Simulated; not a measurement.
# CF+ (triplet): one geometry, many settings at distance C1–F2 = 1.207 Å

What do other methods and options give for CF+ (triplet) at this geometry, and how long do they take?

Program: an electronic-structure code, Gaussian basis. Level of theory: the settings change from run to run. These are calculated values, not measurements.

19 further runs of the same task are left out: 17 that didn't finish, 2 set aside as unsound or not needed. Runs told in other sessions of the task aren't counted.

## Step 1: The geometry

The geometry derives from a PBE0/def2-TZVP stationary point (not a proven minimum). One bond is set to the value named and the two fragments are kept rigid.

2 atoms, charge 1, spin multiplicity 3.

Atoms are counted from 1 here; the program's logs count them from 0.

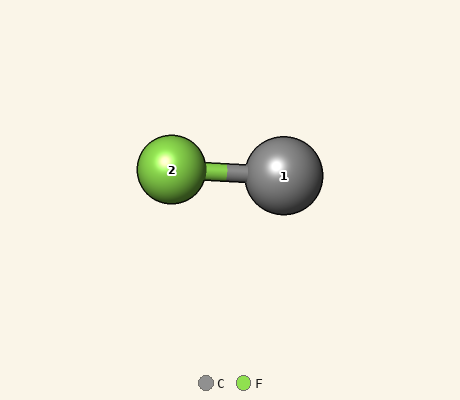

The geometry (carbon grey, fluorine green); atoms are numbered from 1 in the order of the file.

## Step 2: BCCD on ROHF/6-31G

Contents of in.yaml:

```yaml
crystal:
  periodic: [false, false, false]
  atoms:
    - {symbol: C, position_ang: [0.000000, 0.000000, 0.000000]}
    - {symbol: F, position_ang: [0.000000, 0.000000, 1.206700]}
basis:
  gaussian: {orbitals: 6-31G}
total_charge: 1
magnetization: {spin_polarized: false, initial_magnetization: 2}
correlation: {method: bccd, electrons: all}
scf: {lower_state_search: off}
```

The run is started by

```console
$ dft run in.yaml --threads 1 --pin off --events-out ev --progress --plain --max-ram 2393MiB
```

Standard output (excerpt; [...] marks lines left out):

```text
Functional definition: HF
  name "HF"
  cite "Fock, Z. Phys. 61, 126 (1930) doi:10.1007/BF01340294"
  parent pbe
[...]
202 factors; integrals over basis functions are off by at most 1.8e-4 eV
[...]
mean field -3718.45462347 eV, -136.6506869535 hartree, gradient 2.5e-6 eV, S^2 2.000000; 0 other end points of the search recorded, 0 dependent functions left out
reference -3718.45462347 eV, -136.6506869535 hartree; 8, 6 occupied and 10, 12 virtual orbitals, 202 factors
second order -4.46443537 eV of doubles, -0.04038947 eV of singles
cycle   1  -4.31708910 eV  change    1.9e-1 eV  update   9.5e-2
[...]
cycle  13  -4.61047381 eV  change   -6.8e-7 eV  update   4.1e-6
Total energy: -3723.06509728 eV, -136.8201187407 hartree
Checks for a lower state left out: stability, starts, cluster_reference, orbital_swaps, neighbouring_geometries, increment
```

It took 0.36 s on 1 thread of Arm Neoverse V1, shared host.

From the report: correlation -4.6105 eV; largest double amplitude 0.07.

## Step 3: CCSD on ROHF/x2c-TZVPPall

Contents of in.yaml:

```yaml
crystal:
  periodic: [false, false, false]
  atoms:
    - {symbol: C, position_ang: [0.000000, 0.000000, 0.000000]}
    - {symbol: F, position_ang: [0.000000, 0.000000, 1.206700]}
basis:
  gaussian: {orbitals: x2c-TZVPPall, point_charges: [{charge: 0.50, position_ang: [3.498, 0.792, 0.260]}]}
total_charge: 1
magnetization: {spin_polarized: false, initial_magnetization: 2}
correlation: {method: ccsd, electrons: outside_noble_gas}
```

Same command.

Standard output (excerpt; [...] marks lines left out):

```text
Functional definition: HF
  name "HF"
  cite "Fock, Z. Phys. 61, 126 (1930) doi:10.1007/BF01340294"
  parent pbe
[...]
410 factors; integrals over basis functions are off by at most 9.6e-4 eV
[...]
mean field -3722.58781912 eV, -136.8025790922 hartree, gradient 2.2e-6 eV, S^2 2.000000; 5 other end points of the search recorded, 0 dependent functions left out
[...]
determinant -3722.58781912 eV, -136.8025790922 hartree, with singles and doubles -3731.26866693 eV, -137.1215943649 hartree
determinant -3722.52763362 eV, -136.8003673159 hartree, with singles and doubles -3731.20894218 eV, -137.1193995207 hartree
determinant -3722.58781912 eV, -136.8025790922 hartree, with singles and doubles -3731.29431089 eV, -137.1225367632 hartree
determinant -3722.52763362 eV, -136.8003673159 hartree, with singles and doubles -3731.23441906 eV, -137.1203357790 hartree
2 core orbitals not correlated: weight in the atoms' cores, before any rotation towards them, 1.000 or more for the frozen orbitals, at most 0.000 for the correlated occupied ones
reference -3722.58781912 eV, -136.8025790922 hartree; 6, 4 occupied and 54, 56 virtual orbitals, 410 factors
second order -8.44484535 eV of doubles, -0.05057937 eV of singles
cycle   1  -8.70649613 eV  change   -4.4e-6 eV  update   4.4e-6
Total energy: -3731.29431526 eV, -137.1225369236 hartree
Relativity: scalar
```

Wall time 4.7 s (1 thread of Arm Neoverse V1, shared host).

From the report: correlation -8.7065 eV; T1 0.030; largest double amplitude 0.05.

## Step 4: CCSDT(Q) on ROHF/STO-3G

Contents of in.yaml:

```yaml
crystal:
  periodic: [false, false, false]
  atoms:
    - {symbol: C, position_ang: [0.000000, 0.000000, 0.000000]}
    - {symbol: F, position_ang: [0.000000, 0.000000, 1.206700]}
basis:
  gaussian: {orbitals: STO-3G}
total_charge: 1
magnetization: {spin_polarized: false, initial_magnetization: 2}
correlation: {method: ccsdt_q, electrons: outside_noble_gas}
```

The command is unchanged.

Standard output (excerpt; [...] marks lines left out):

```text
Functional definition: HF
  name "HF"
  cite "Fock, Z. Phys. 61, 126 (1930) doi:10.1007/BF01340294"
  parent pbe
[...]
149 factors; integrals over basis functions are off by at most 5.5e-8 eV
[...]
mean field -3671.33197738 eV, -134.9189616503 hartree, gradient 1.2e-6 eV, S^2 2.000000; 2 other end points of the search recorded, 0 dependent functions left out
[...]
2 core orbitals not correlated: weight in the atoms' cores, before any rotation towards them, 1.000 or more for the frozen orbitals, at most 0.000 for the correlated occupied ones
reference -3671.33197738 eV, -134.9189616503 hartree; 6, 4 occupied and 2, 4 virtual orbitals, 149 factors
second order -1.71380922 eV of doubles, -0.02116037 eV of singles
cycle   1  -1.81233957 eV  change   -7.6e-2 eV  update   1.1e-1
[...]
cycle  16  -2.38035303 eV  change    1.9e-7 eV  update   4.9e-7
perturbative correction 0.01496903 eV, 0.0005501017 hartree
Total energy: -3673.69736137 eV, -135.0058879089 hartree
```

Wall time 2 s (1 thread of Arm Neoverse V1, shared host).

From the report: correlation -2.3654 eV; T1 0.036; largest double amplitude 0.12.

## Step 5: CCSD(T)/6-31G

Contents of in.yaml:

```yaml
crystal:
  periodic: [false, false, false]
  atoms:
    - {symbol: C, position_ang: [0.000000, 0.000000, 0.000000]}
    - {symbol: F, position_ang: [0.000000, 0.000000, 1.206700]}
basis:
  gaussian: {orbitals: 6-31G}
total_charge: 1
magnetization: {spin_polarized: false, initial_magnetization: 2}
hamiltonian: {xc: {name: r2SCAN}}
correlation: {method: ccsd_t, electrons: all}
accuracy: high
scf: {omitted_lower_state_checks: [cluster_reference]}
```

Launched as before.

Standard output (excerpt; [...] marks lines left out):

```text
Functional definition: r2SCAN
  name "r2SCAN"
  cite "Furness, Kaplan, Ning, Perdew & Sun, J. Phys. Chem. Lett. 11, 8208 (2020) doi:10.1021/acs.jpclett.0c02405"
  cite "Furness, Kaplan, Ning, Perdew & Sun, J. Phys. Chem. Lett. 11, 9248 (2020) doi:10.1021/acs.jpclett.0c03077"
  parent r2scan
[...]
355 factors; integrals over basis functions are off by at most 3.2e-9 eV
[...]
mean field -3732.44374514 eV, -137.1647776926 hartree, gradient 2.0e-8 eV, S^2 2.000000; 1 other end points of the search recorded, 0 dependent functions left out
reference -3718.05726832 eV, -136.6360844209 hartree; 8, 6 occupied and 10, 12 virtual orbitals, 355 factors
second order -5.02538027 eV of doubles, -0.37523990 eV of singles
cycle   1  -4.61343301 eV  change    7.6e-1 eV  update   1.1e-1
[...]
cycle  23  -4.99971118 eV  change    1.1e-9 eV  update   1.4e-9
perturbative correction -0.20583238 eV, -0.0075642005 hartree
Total energy: -3723.26281188 eV, -136.8273846185 hartree
Checks for a lower state left out: cluster_reference
```

Run time: 4.5 s. Hardware: 1 thread of Arm Neoverse V1, shared host.

From the report: correlation -5.2055 eV; T1 0.016; largest double amplitude 0.07. The orbitals are Kohn-Sham ones, so correlation energy and T1 don't compare with those on Hartree-Fock orbitals.

## Step 6: CCSDT(Q)/B on UHF/6-31G

Contents of in.yaml:

```yaml
crystal:
  periodic: [false, false, false]
  atoms:
    - {symbol: C, position_ang: [0.000000, 0.000000, 0.000000]}
    - {symbol: F, position_ang: [0.000000, 0.000000, 1.206700]}
basis:
  gaussian: {orbitals: 6-31G}
total_charge: 1
magnetization: {spin_polarized: true, initial_magnetization: 2}
correlation: {method: ccsdt_q_b, electrons: outside_noble_gas}
scf: {lower_state_search: light}
```

The command is unchanged.

Standard output (excerpt; [...] marks lines left out):

```text
Functional definition: HF
  name "HF"
  cite "Fock, Z. Phys. 61, 126 (1930) doi:10.1007/BF01340294"
  parent pbe
[...]
344 factors; integrals over basis functions are off by at most 3.2e-8 eV
[...]
mean field -3718.53904618 eV, -136.6537894307 hartree, gradient 2.3e-6 eV, S^2 2.016277; 7 other end points of the search recorded, 0 dependent functions left out
determinant -3718.53904618 eV, -136.6537894307 hartree, with singles and doubles -3723.06146485 eV, -136.8199852514 hartree
determinant -3713.60173262 eV, -136.4723465040 hartree, with singles and doubles -3717.30350012 eV, -136.6083839506 hartree
determinant -3713.22137966 eV, -136.4583687908 hartree, with singles and doubles -3716.97238996 eV, -136.5962158767 hartree
2 core orbitals not correlated: weight in the atoms' cores, before any rotation towards them, 1.000 or more for the frozen orbitals, at most 0.000 for the correlated occupied ones
reference -3718.53904618 eV, -136.6537894307 hartree; 6, 4 occupied and 10, 12 virtual orbitals, 344 factors
second order -4.41816714 eV of doubles, -0.00000000 eV of singles
cycle   1  -4.21873013 eV  change    2.0e-1 eV  update   9.7e-2
[...]
cycle  18  -4.68747763 eV  change   -6.2e-7 eV  update   2.3e-7
perturbative correction -0.00486890 eV, -0.0001789289 hartree
Total energy: -3723.23139271 eV, -136.8262299853 hartree
```

It took 3.6 s on 1 thread of Arm Neoverse V1, shared host.

From the report: ⟨S²⟩ of the determinant 2.016 (pure triplet: 2.00); correlation -4.6923 eV; T1 0.025; largest double amplitude 0.08.

## Step 7: All runs side by side

Where basis and cores are those of an earlier FCI/6-31G run (-3723.2326 eV), and the records show the same count of frozen orbitals and kind of state, the miss against it is given; a blank cell means that this couldn't be shown.

```
                                            level         correlated  functions  energy (eV)  from FCI (meV)    time
                               BCCD on ROHF/6-31G                all         18   -3723.0651                  0.36 s
CCSD on ROHF/x2c-TZVPPall (beside a point charge)  outside noble gas         62   -3731.2943                   4.7 s
                          CCSDT(Q) on ROHF/STO-3G  outside noble gas         10   -3673.6974                     2 s
               CCSD(T)/6-31G (on r2SCAN orbitals)                all         18   -3723.2628                   4.5 s
                          CCSDT(Q)/B on UHF/6-31G  outside noble gas         18   -3723.2314             1.2   3.6 s
```

## Step 8: Results

| quantity | value |
| --- | --- |
| runs | 5 |
| quickest | BCCD on ROHF/6-31G, 0.36 s |
| slowest | CCSD on ROHF/x2c-TZVPPall (beside a point charge), 4.7 s |

What this shows: Total energies in different bases, with other cores or another treatment of relativity can't be set against each other. CCSD on ROHF/x2c-TZVPPall (beside a point charge) took 13 times as long as BCCD on ROHF/6-31G; the jobs differ in more than the method.
